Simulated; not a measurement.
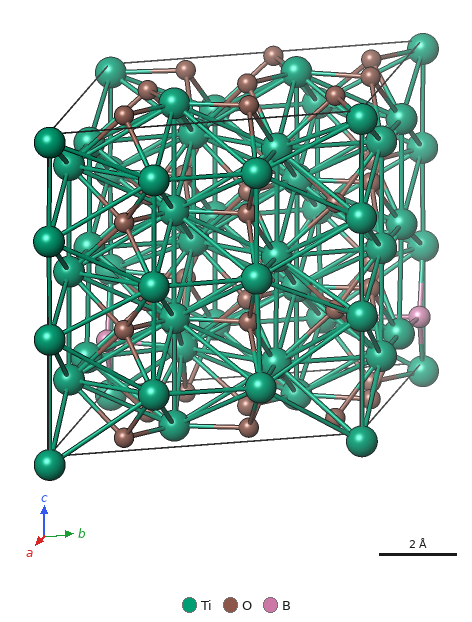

**Figure 1.** The input geometry (ball-and-stick view of the cell of the calculation, seen slightly off an axis). An atom can appear more than once, as a periodic image.

**Single-point calculation of Ti27BO27 (charge +1) (part 1 of 3)**

Ti27BO27 (defect cell, 55 atoms in the cell, total charge +1), computed with DFT PBE, scalar-relativistic, plane waves, PAW, spin-polarised.

The structure derives from a Materials Project entry.

Input file:
```yaml
crystal:
  lattice:
    - [7.483632, 4.320677, 0.0]
    - [-7.483632, 4.320677, 0.0]
    - [0.0, 0.0, 8.61994]
  atoms:
    - { symbol: Ti, position: [-0.0009028376, 0.3378385045, 0.1666088809] }
    - { symbol: Ti, position: [-0.0006851112, 0.3381484277, 0.5014705522] }
    - { symbol: Ti, position: [-0.0006843477, 0.3381399566, 0.8317519044] }
    - { symbol: Ti, position: [0.3506639047, -0.0035140756, 0.1665993942], spin: 0.2 }
    - { symbol: Ti, position: [0.3370536557, 0.002179935, 0.5035851801] }
    - { symbol: Ti, position: [0.3370517241, 0.0021797432, 0.8296236314] }
    - { symbol: Ti, position: [0.6581765769, 0.6618229718, 0.1666046656] }
    - { symbol: Ti, position: [0.6648833659, 0.666707733, 0.4991419205] }
    - { symbol: Ti, position: [0.6648804714, 0.6667046599, 0.8340742397] }
    - { symbol: Ti, position: [0.0132999414, 0.6830582364, 0.1665953931] }
    - { symbol: Ti, position: [0.0003092055, 0.6676942716, 0.5027165999] }
    - { symbol: Ti, position: [0.0002996321, 0.6676755821, 0.8304829029] }
    - { symbol: Ti, position: [0.3033883903, 0.2932684665, 0.1666103723], spin: 0.2 }
    - { symbol: Ti, position: [0.335026842, 0.3360685547, 0.4999908642] }
    - { symbol: Ti, position: [0.3350201667, 0.3360669333, 0.8332294932] }
    - { symbol: Ti, position: [0.668842352, 0.0020456301, 0.1666058818] }
    - { symbol: Ti, position: [0.6672224109, 0.0017723211, 0.5011777744] }
    - { symbol: Ti, position: [0.6672269462, 0.0017734102, 0.8320361597] }
    - { symbol: Ti, position: [-0.0055652008, 0.0037960697, -0.0275586662], spin: 0.2 }
    - { symbol: Ti, position: [-0.0055680494, 0.0038095906, 0.3608032773], spin: 0.2 }
    - { symbol: Ti, position: [-0.0005697176, 0.0024243386, 0.6666140088] }
    - { symbol: Ti, position: [0.3337810458, 0.6650606448, -0.0006852415] }
    - { symbol: Ti, position: [0.3337794069, 0.6650651278, 0.333890637] }
    - { symbol: Ti, position: [0.3332577647, 0.6665118108, 0.6666063927] }
    - { symbol: Ti, position: [0.6716957128, 0.3397286175, -0.0002746184] }
    - { symbol: Ti, position: [0.6716942793, 0.3397330796, 0.3334890661] }
    - { symbol: Ti, position: [0.6693334913, 0.3374961476, 0.6666023207] }
    - { symbol: O, position: [0.0711080741, 0.5395289814, 0.0016607909] }
    - { symbol: O, position: [0.0711090419, 0.5395384199, 0.3315461963] }
    - { symbol: O, position: [0.0698783636, 0.5370704235, 0.6666023473] }
    - { symbol: O, position: [0.4125161398, 0.2039557796, -0.0060094833] }
    - { symbol: O, position: [0.4125324459, 0.203964103, 0.3392240516] }
    - { symbol: O, position: [0.40722554, 0.2056545916, 0.6666040063] }
    - { symbol: O, position: [0.7341642887, 0.8678079088, -0.0018038957] }
    - { symbol: O, position: [0.7341653398, 0.8678103094, 0.3350190803] }
    - { symbol: O, position: [0.736607118, 0.8696355612, 0.6666100361] }
    - { symbol: O, position: [0.1364203601, 0.8657832788, -0.0197161313] }
    - { symbol: O, position: [0.1364352313, 0.8658058717, 0.3529068096] }
    - { symbol: O, position: [0.1332622814, 0.871004113, 0.6666063053] }
    - { symbol: O, position: [0.4642703133, 0.5330770226, 0.0017104665] }
    - { symbol: O, position: [0.464275873, 0.5330753392, 0.3315008742] }
    - { symbol: O, position: [0.465324883, 0.5360381795, 0.6666092775] }
    - { symbol: O, position: [0.7982468283, 0.2036041444, -0.0004801909] }
    - { symbol: O, position: [0.7982440694, 0.203603811, 0.3336953507] }
    - { symbol: O, position: [0.7977407746, 0.2039183511, 0.6666063091] }
    - { symbol: O, position: [0.1283084862, 0.270010829, -0.0106143236] }
    - { symbol: O, position: [0.1283169783, 0.270018346, 0.3438409687] }
    - { symbol: O, position: [0.1325976094, 0.2666814428, 0.6666144052] }
    - { symbol: O, position: [0.4676213952, 0.928507085, -0.0055131324] }
    - { symbol: O, position: [0.4676244449, 0.9285049839, 0.3387185741] }
    - { symbol: O, position: [0.4663204259, 0.9298699158, 0.6666031886] }
    - { symbol: O, position: [0.801346244, 0.6037309445, 0.002428716] }
    - { symbol: O, position: [0.8013503823, 0.6037382691, 0.3307822885] }
    - { symbol: O, position: [0.7976368279, 0.5989809837, 0.666601903] }
    - { symbol: B, position: [0.1173279158, 0.0163149722, 0.1666374833], spin: 0.2 }
magnetization:
  spin_polarized: true
total_charge: 1
basis:
  ecutwfc: 420
  fft_grid_basis: typed
kpoints:
  mp_grid: { grid: [3, 3, 2] }
hamiltonian:
  xc: pbe
  pseudopotentials: { kind: paw }
scf:
  occupations: { method: gaussian, width: 0.05 }
output:
  forces: true
  stress: false
  eigenvalues: true
  bader: true
  write_density: true
  volumetric_format: npy
  populations: true
```

Hardware: 8 threads of Arm Neoverse V1, 24 GiB of memory available, shared host.

Run as:
```bash
dft run input.yaml --threads 8 --pin off --max-ram 16384MiB --backend cpu --events-out ev --progress --plain --runs-dir out
```

What the program printed:
```
Engine: dft, aarch64-unknown-linux-gnu
Pseudopotentials: kind: paw
Pseudopotential: Ti, paw, valence charge 12, recommended cutoff 420 eV (normal), Ti.paw
Pseudopotential: O, paw, valence charge 6, recommended cutoff 420 eV (normal), O.paw
Pseudopotential: B, paw, valence charge 3, recommended cutoff 420 eV (normal), B.paw
Functional definition: PBE
  parameter kappa = 0.804
  parameter beta = 0.06672455060314922
  exchange = pbe_x(kappa = kappa, mu = beta*pi^2/3)
  correlation = pbe_c(beta = beta)
Crystal: 55 atoms, lattice volume = 557.440 Å³
Basis set: ecut = 420 eV, 10907 PW (Γ), exchange–correlation on 120×120×120 points (8 copies of the dense FFT grid, shifted against one another)
Bands: 300, of which v1, the nominal top of the filled ones, is band 244 counted from 1 (243 counted from 0)
Symmetry: 1 space group operations
Space group: P1 (ITA 1), of the structure as read, at distance tolerance 8.2e-5 Å
Magnetic group: BNS 1.1 (UNI 1), of the structure as read, at distance tolerance 8.2e-5 Å
k-points: 10 of 18 (time reversal used)
Non-local potential: Ti, projectors of the file, l = 0: 3, l = 1: 2, l = 2: 3, l = 3: 1
Non-local potential: O, projectors of the file, l = 0: 2, l = 1: 2, l = 2: 1
Non-local potential: B, projectors of the file, l = 0: 2, l = 1: 2, l = 2: 1
PAW form: soft (Blöchl's): semilocal exchange-correlation on the pseudo side does not see the compensation charge
PAW one-centre angular grid: Ti, 590 points (default); XC on 64 Gauss nodes
PAW one-centre angular grid: O, 110 points (default); XC on 64 Gauss nodes
PAW one-centre angular grid: B, 110 points (default); XC on 64 Gauss nodes
Initial density: superposition of atomic densities (chi_scale 0.1, normalization cell, long waves kept (reshape's long-wave potential 0.10 eV rms))
Starting moments: Σ|m| = 1 μB on 5 of 55 sites
Initial wavefunctions: pseudopotential atomic-orbital guess
Functional: x = pbe(κ = 0.804, μ = 0.2195149727645171), c = pbe(β = 0.06672455060314922)
SCF iter   1: F=—  HF=-83051.590188 eV  |F-HF|=—  |Δ(HF+E_count)|=         —  Δρ=5.69e-2 (↑5.59e-2 ↓5.69e-2)  dr2=1.14e2  dr2_m=6.82e-2  M=0.109 μB ∫|m|=0.175 μB  β_m=0.30  ethr=3.10e-3  ⟨swp⟩=5.6  Hψ=22572  notcnv=0  defer=10
Mixer restart at iter 1: flushing history
preconditioner: auto → Kerker (q_TF=auto, 2.668 Å⁻¹)  [metal: Δε(μ)=0.007 eV  Ē_g=9.074 eV  σ=0.050 eV  W_gap=0.07  n_scr=198 (ndim 8)  ℏωp=25.9 eV  f_vac=0.000  D(μ)=15.77/eV (n_scr^D=108)]
spin=Collinear: Kerker preconditioning applied to the charge; magnetization (m = ρ↑ − ρ↓) channel mixes plain (no charge-response kernel on spin).
SCF iter   2: F=—  HF=-83046.523018 eV  |F-HF|=—  |Δ(HF+E_count)|=    5.07e0  Δρ=2.63e-2 (↑2.44e-2 ↓2.63e-2)  dr2=2.19e1  dr2_m=3.68e-2  M=0.081 μB ∫|m|=0.139 μB  β_m=0.32  ethr=3.10e-3  ⟨swp⟩=3.0  Hψ=13268  notcnv=0  defer=985
SCF iter   3: F=—  HF=-83048.995510 eV  |F-HF|=—  |Δ(HF+E_count)|=    2.47e0  Δρ=1.78e-2 (↑1.61e-2 ↓1.78e-2)  dr2=1.54e1  dr2_m=1.88e-2  M=0.058 μB ∫|m|=0.117 μB  β_m=0.58  ethr=3.10e-3  ⟨swp⟩=2.3  Hψ=7598  notcnv=0  defer=981
SCF iter   4: F=—  HF=-83050.463852 eV  |F-HF|=—  |Δ(HF+E_count)|=    1.47e0  Δρ=9.82e-3 (↑9.47e-3 ↓9.82e-3)  dr2=5.05e0  dr2_m=2.09e-3  M=0.021 μB ∫|m|=0.066 μB  β_m=0.69  ethr=3.10e-3  ⟨swp⟩=3.0  Hψ=8512  notcnv=0  defer=980
SCF iter   5: F=—  HF=-83049.007114 eV  |F-HF|=—  |Δ(HF+E_count)|=    1.46e0  Δρ=5.09e-3 (↑5.03e-3 ↓5.09e-3)  dr2=6.89e-1  dr2_m=7.80e-5  M=-0.001 μB ∫|m|=0.015 μB  β_m=0.74  ethr=1.03e-3  ⟨swp⟩=3.3  Hψ=9360  notcnv=0  defer=972
SCF iter   6: F=—  HF=-83049.665430 eV  |F-HF|=—  |Δ(HF+E_count)|=   6.58e-1  Δρ=4.31e-3 (↑4.31e-3 ↓4.30e-3)  dr2=7.10e-1  dr2_m=5.68e-6  M=0.003 μB ∫|m|=0.010 μB  β_m=0.65  ethr=1.41e-4  ⟨swp⟩=3.4  Hψ=11776  notcnv=0  defer=978
SCF iter   7: F=—  HF=-83049.674966 eV  |F-HF|=—  |Δ(HF+E_count)|=   9.54e-3  Δρ=1.57e-3 (↑1.57e-3 ↓1.56e-3)  dr2=8.21e-2  dr2_m=2.08e-6  M=0.003 μB ∫|m|=0.007 μB  β_m=0.74  ethr=1.41e-4  ⟨swp⟩=2.1  Hψ=6684  notcnv=0  defer=978
SCF iter   8: F=—  HF=-83049.678690 eV  |F-HF|=—  |Δ(HF+E_count)|=   3.72e-3  Δρ=1.39e-3 (↑1.39e-3 ↓1.39e-3)  dr2=8.09e-2  dr2_m=4.18e-7  M=0.003 μB ∫|m|=0.005 μB  β_m=0.62  ethr=1.68e-5  ⟨swp⟩=2.0  Hψ=9142  notcnv=0  defer=978
SCF iter   9: F=—  HF=-83049.671512 eV  |F-HF|=—  |Δ(HF+E_count)|=   7.18e-3  Δρ=4.30e-4 (↑4.29e-4 ↓4.30e-4)  dr2=7.49e-3  dr2_m=5.92e-7  M=0.002 μB ∫|m|=0.003 μB  β_m=0.61  ethr=1.66e-5  ⟨swp⟩=2.0  Hψ=6666  notcnv=0  defer=978
SCF iter  10: F=—  HF=-83049.670852 eV  |F-HF|=—  |Δ(HF+E_count)|=   6.60e-4  Δρ=2.08e-4 (↑2.08e-4 ↓2.04e-4)  dr2=1.81e-3  dr2_m=1.37e-7  M=0.001 μB ∫|m|=0.002 μB  β_m=0.58  ethr=1.53e-6  ⟨swp⟩=2.0  Hψ=7996  notcnv=0  defer=978
SCF iter  11: F=—  HF=-83049.671084 eV  |F-HF|=—  |Δ(HF+E_count)|=   2.31e-4  Δρ=1.24e-4 (↑1.24e-4 ↓1.23e-4)  dr2=5.91e-4  dr2_m=1.67e-7  M=0.001 μB ∫|m|=0.002 μB  β_m=0.58  ethr=3.72e-7  ⟨swp⟩=2.0  Hψ=7114  notcnv=0  defer=978
SCF iter  12: F=—  HF=-83049.671105 eV  |F-HF|=—  |Δ(HF+E_count)|=   2.18e-5  Δρ=7.04e-5 (↑7.04e-5 ↓7.03e-5)  dr2=1.66e-4  dr2_m=6.87e-8  M=0.001 μB ∫|m|=0.001 μB  β_m=0.61  ethr=1.21e-7  ⟨swp⟩=2.0  Hψ=7420  notcnv=0  defer=978
SCF iter  13: F=—  HF=-83049.671114 eV  |F-HF|=—  |Δ(HF+E_count)|=   8.64e-6  Δρ=3.72e-5 (↑3.66e-5 ↓3.72e-5)  dr2=5.11e-5  dr2_m=1.86e-8  M=0.001 μB ∫|m|=0.001 μB  β_m=0.63  ethr=3.39e-8  ⟨swp⟩=2.1  Hψ=9026  notcnv=0  defer=978
SCF iter  14: F=—  HF=-83049.671378 eV  |F-HF|=—  |Δ(HF+E_count)|=   2.64e-4  Δρ=2.70e-5 (↑2.70e-5 ↓2.64e-5)  dr2=2.86e-5  dr2_m=5.83e-9  M=0.001 μB ∫|m|=0.001 μB  β_m=0.59  ethr=1.05e-8  ⟨swp⟩=2.2  Hψ=9780  notcnv=0  defer=978
SCF iter  15: F=—  HF=-83049.671377 eV  |F-HF|=—  |Δ(HF+E_count)|=   9.46e-7  Δρ=1.78e-5 (↑1.74e-5 ↓1.78e-5)  dr2=9.81e-6  dr2_m=2.26e-9  M=0.000 μB ∫|m|=0.001 μB  β_m=0.52  ethr=5.86e-9  ⟨swp⟩=2.0  Hψ=10886  notcnv=0  defer=978
SCF iter  16: F=—  HF=-83049.671376 eV  |F-HF|=—  |Δ(HF+E_count)|=   6.51e-7  Δρ=5.79e-6 (↑5.79e-6 ↓5.71e-6)  dr2=1.59e-6  dr2_m=1.25e-9  M=0.000 μB ∫|m|=0.000 μB  β_m=0.62  ethr=2.01e-9  ⟨swp⟩=2.0  Hψ=6880  notcnv=0  defer=978
SCF iter  17: F=—  HF=-83049.671376 eV  |F-HF|=—  |Δ(HF+E_count)|=   1.50e-7  Δρ=4.81e-6 (↑4.61e-6 ↓4.81e-6)  dr2=8.80e-7  dr2_m=6.76e-10  M=0.000 μB ∫|m|=0.000 μB  β_m=0.56  ethr=3.25e-10  ⟨swp⟩=2.0  Hψ=8083  notcnv=0  defer=978
SCF iter  18: F=—  HF=-83049.671376 eV  |F-HF|=—  |Δ(HF+E_count)|=   4.45e-8  Δρ=2.49e-6 (↑2.49e-6 ↓2.42e-6)  dr2=2.39e-7  dr2_m=4.60e-10  M=0.000 μB ∫|m|=0.000 μB  β_m=0.53  ethr=1.80e-10  ⟨swp⟩=2.0  Hψ=10296  notcnv=0  defer=978
SCF iter  19: F=—  HF=-83049.671376 eV  |F-HF|=—  |Δ(HF+E_count)|=   8.66e-9  Δρ=1.54e-6 (↑1.45e-6 ↓1.54e-6)  dr2=1.07e-7  dr2_m=3.12e-10  M=0.000 μB ∫|m|=0.000 μB  β_m=0.51  ethr=4.90e-11  ⟨swp⟩=2.0  Hψ=9026  notcnv=0  defer=978
SCF iter  20: F=-83049.671376 eV  HF=-83049.671376 eV  |F-HF|=4.97e-8  |Δ(HF+E_count)|=   5.57e-9  Δρ=1.24e-6 (↑1.24e-6 ↓1.18e-6)  dr2=6.03e-8  dr2_m=1.36e-10  M=0.000 μB ∫|m|=0.000 μB  ethr=2.05e-11  ⟨swp⟩=12.8  Hψ=29701  notcnv=0
SCF 1 converged in 20 iterations: F = -83049.671376 eV  dr2 = 6.03e-8
  greatest PAW one-centre occupation: 0.999 electrons in one spin orbital (limit 2), on the Ti atom at site 5 (counted from 0), in its partial waves of l = 0
```

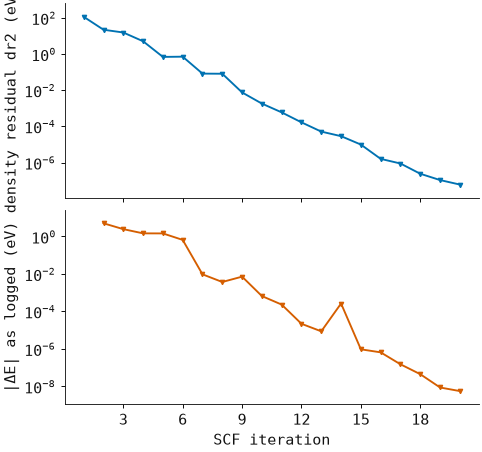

**Figure 2.** Convergence of the self-consistent field: density residual dr2 and size of the energy change against the SCF iteration. The residual falls almost steadily, with no more than small rises.

```
WARN: the starting moments were not kept: the SCF closed with an absolute magnetisation of 1.9e-4 μB, where they sum to 1 μB in size (5 sites). That is at most 0.1 of that sum. Measured as dr2_m measures the in/out step, that magnetisation stands 1.7e-9 eV from none, at or under the dr2_threshold of 1.0e-7 eV: it is no larger than a step whose dr2_m would equal this threshold. The system may hold no moment; this SCF shows only that its start led to no more than that. To try another start: raise the starting moments (crystal.atoms[].spin, magnetization.per_species, magnetization.initial_magnetization, or on a non-collinear deck that types none of these the spinor_matrix: blocks that start its atoms; where the total moment is fixed, keep their sum and leave initial_magnetization as it is; typed ones take the place of any that the run laid by itself, positive ones on a crystal's lanthanoids without a Hubbard term where scf.initial_density.shell_occupations: [] is typed) or, if the notice of its spin-set hold's release reads "site moments contracting" or "site moments show no strong build", lengthen the hold (scf.mixing.spin_hold: { on: { confirm: 4 } }). Each may lead to a state that holds a moment. A second SCF, from the converged charge density, with the starting moments and any scf.initial_density.shell_occupations laid on it anew, would have followed, and was not run: the deck does not ask for one (magnetization.retry_lost_moments is false, the default). To let it run, set magnetization.retry_lost_moments: true and run the deck again, where that key's refused combinations let it; where memory then withholds it, that run's warning says so.
SCF converged after 20 iterations
Magnetization: 0.0002 μB (244.0001 up, 243.9999 down)
Absolute magnetization: 0.0002 μB (∫|ρ↑−ρ↓|, with the PAW one-centre terms)
Spin contamination: 0.0000 ħ² per cell (⟨S²⟩ above its minimum at these occupations)
Per-site moments (μB) at R_I (Å): [(1.3512826840313338e-5, 0.8615135496376582), (6.161831437341069e-7, 0.8344132910742534), (6.267496831806897e-7, 0.8343983860896687), (1.8997766129312813e-5, 0.8414691342795448), (4.899510921506903e-7, 0.8289271340209494), (5.024541036967065e-7, 0.8289241158455006), (1.1827856374490022e-5, 0.845524581591222), (-4.363591273722536e-7, 0.8592909765708037), (-4.332440438695319e-7, 0.8592894236656794), (-6.448630601888913e-7, 0.8680878361735952), (4.787982792710003e-6, 0.8217234140050603), (4.770234050264153e-6, 0.8216921876150955), (-5.658637835240638e-6, 0.8612305696199901), (3.1585353162044243e-7, 0.8562397699893786), (3.057890393399401e-7, 0.8562556867770901), (2.5294181722481194e-6, 0.866329567256612), (3.1791318456492037e-6, 0.8498746642496484), (3.148492027129184e-6, 0.8498730221428007), (3.12404989462056e-6, 0.8069330896947827), (3.079336281165875e-6, 0.8068563806494351), (1.1141063131398995e-6, 0.8113494941131053), (4.61013814428223e-7, 0.8103024927703814), (4.627631410342357e-7, 0.8103435200078095), (4.543353741786403e-6, 0.8104677975498397), (1.920413065050926e-6, 0.8006501058701048), (1.9170282742142687e-6, 0.8005958848868063), (-1.9323483715534357e-8, 0.8072500461046227), (5.533821418922969e-8, 0.8111778503060039), (5.5497662015708117e-8, 0.8111700804693299), (1.327328846388865e-7, 0.8130912414643336), (4.9247922398212e-7, 0.8006501058701048), (4.950557751597296e-7, 0.8005958848868063), (2.4184075878738065e-7, 0.809131651255297), (5.417468641990088e-8, 0.8089257653831936), (5.316487273787557e-8, 0.8089268634658152), (6.077013370214583e-8, 0.8113494941131053), (2.8393063514519615e-6, 0.8216921876150955), (2.8491677187231618e-6, 0.8217234140050603), (-2.7190620118503575e-8, 0.8188444226045241), (-2.545824040214202e-8, 0.8103024927703814), (-2.5652744655918653e-8, 0.8103435200078095), (1.3184135756905444e-7, 0.8104677975498397), (-2.729290324061993e-8, 0.8110588909181538), (-2.8074531824942025e-8, 0.8110698325896919), (1.2010886009732382e-7, 0.8087999701936152), (3.233331075051611e-7, 0.8240146081982684), (3.2293246836427975e-7, 0.8240009683830545), (1.423428947375598e-7, 0.8157696156401674), (3.918310397269662e-7, 0.813474860576804), (3.925791162752551e-7, 0.8134548087522491), (1.2224187346095175e-8, 0.8130009629511664), (9.399887176208703e-8, 0.8150744691132881), (9.519777709579207e-8, 0.815083297449816), (5.4462816639264147e-8, 0.8072500461046227), (1.3873555514026791e-5, 0.8068563806494351)]
Free energy (F): -83049.671376 eV
Harris-Foulkes:  -83049.671376 eV  (|F-HF|=4.97e-8)
Internal energy: -83049.648732 eV  (E = F + TS)
E sigma→0 (E₀):  -83049.660054 eV
Entropy (-TS):   -0.022644 eV (-0.412 meV/atom)
Fermi energy:    15.808992 eV
--- Per-component energies (eV) ---
  E_band       = -3199.221204
  E_kinetic    = 12227.833492
  E_local      = -26934.912812  (includes V_loc(G=0)·N_el)
  E_nonlocal   = 1503.957731
  E_hartree    = 10749.788468
  E_xc         = -4690.198005
  E_vxc        = -5922.662840  (∫ρ·V_xc dr)
  E_paw        = -32630.248605  (= ΣΔE_a)
  E_vpaw       = -5573.079446  (= ΣTr[D̂ρ^β])
  E_aug_tail   = 0.069431  (compensation charges beyond the density's cutoff)
  E_ewald      = -43275.938432
  E_smearing   = -0.022644  (= −TS)
  E_closure    = 0.000000  (closes the sum)
  E_deformation_potential = 24.007639  (in the stress; not in F)
  Σ components = -83049.671376   (vs F -83049.671376, Δ=0.00e0)
```
